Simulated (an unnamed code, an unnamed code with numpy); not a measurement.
# BN: Seebeck coefficient, 900 K against p-type doping, fitted and tested on a withheld row

System: BN, 1 B and 1 N in the cell, space group R3m. Cell as run: a = 3.530, b = 3.530, c = 3.530 Å, angles 41.3, 41.3, 41.3°, 2 atoms. From the study “Band extrema and thermoelectric coefficients of BN”.

Method: DFT LDA, scalar-relativistic, plane waves, norm-conserving pseudopotentials (unnamed code). Settings shared by all rows: cutoff 1142.88 eV. Semilocal functionals usually give gaps that are too small, and light masses that are too light along with them.

Boltzmann transport in rigid bands with a constant relaxation time, without phonon drag. Mean of the diagonal.

Computed values, one withheld:

| p-type doping (cm⁻³) | Seebeck coefficient, 900 K (μV/K) |
| --- | --- |
| 1.000e17 | 996.3 |
| 1.000e18 | 797.8 |
| 3.000e18 | 703.2 |
| 1.000e19 | 599.4 |
| 3.000e19 | 504.8 |
| 1.000e20 | 401.1 |
| 3.000e20 | 306.8 |
| 1.000e21 | ? |

**Question.** Choose a law, fit it, and give the withheld Seebeck coefficient, 900 K (p-type doping = 1.000e21 cm⁻³).

**Law.** For a non-degenerate semiconductor the Seebeck coefficient moves by (k/e) ln 10 = 198 μV/K for each decade of carriers, a straight line in log10 n. Only rows with |S| over 200 μV/K (a picked bound, near the onset of degeneracy) and past any maximum of |S| are used. In symbols, S = c0 + c1 log10 n, with Seebeck coefficient, 900 K in μV/K.

**Fit.** Least squares on 7 rows: the means are 18.9187 for log10 n and 615.629 for the value; the sums about the means are Sxx = 8.63634 and Sxy = -1712.85. So c1 = Sxy/Sxx = -198.33 and c0 = 615.629 − c1 × 18.9187 = 4367.78.

```csv
p-type doping (cm⁻³),log10 n,computed,fit,computed − fit
1.000e17,17,996.3,996.17,0.13
1.000e18,18,797.8,797.84,-0.04
3.000e18,18.477,703.2,703.24,-0.04
1.000e19,19,599.4,599.51,-0.11
3.000e19,19.477,504.8,504.91,-0.11
1.000e20,20,401.1,401.18,-0.08
3.000e20,20.477,306.8,306.58,0.22
```

The slope is -198 μV/K a decade, 100 % of the non-degenerate 198.

**Prediction.** At p-type doping = 1.000e21 cm⁻³, log10 n = 21, so the law predicts 202.85 μV/K. The computed value is 204.5 μV/K, 1.65 above the prediction (0.8 % of it). The row lies beyond the fitted rows, so this is an extrapolation. The miss is 14 times the rms residual of the fit, 0.12.

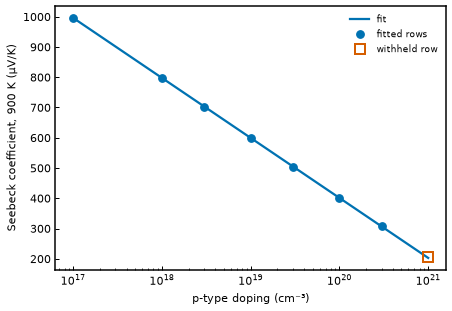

The rows, the fitted law and the withheld row.

Measured cost of this study's runs, whether or not they are used above (unnamed code, LDA, BN, 2 atoms, cutoff 1142.9 eV), all on 4 threads of AMD EPYC (Zen 3), shared host:

| run | k-mesh | dense mesh | runs | wall time |
| --- | --- | --- | --- | --- |
| SCF | 9×9×9 | – | 1 | 2.5 s |
| cell relaxation | 12×12×12 | – | 2 | 19 to 31 s each |
| SCF, dense-mesh levels and bands, from a saved state | 12×12×12 | 18×18×18 | 1 | 17 s |
| SCF and states at listed k-points, from a saved state | 12×12×12 | – | 3 | 5.8 to 8.2 s each |

Each time is that of one step. Some steps read the files of earlier runs, which need not all be listed here.

[Launcher and loader lines and one remark on files are left out of these logs.]

[Logs are printed without paths, hosts, clocks, repeated set-up lines and the standing remarks that a program may print on its own settings, such as how far it seeks lower states.]

[Hosts, paths, dates, database ids (printed as entryN), source tags and the programs' standing remarks are cut or masked in the printed files.]
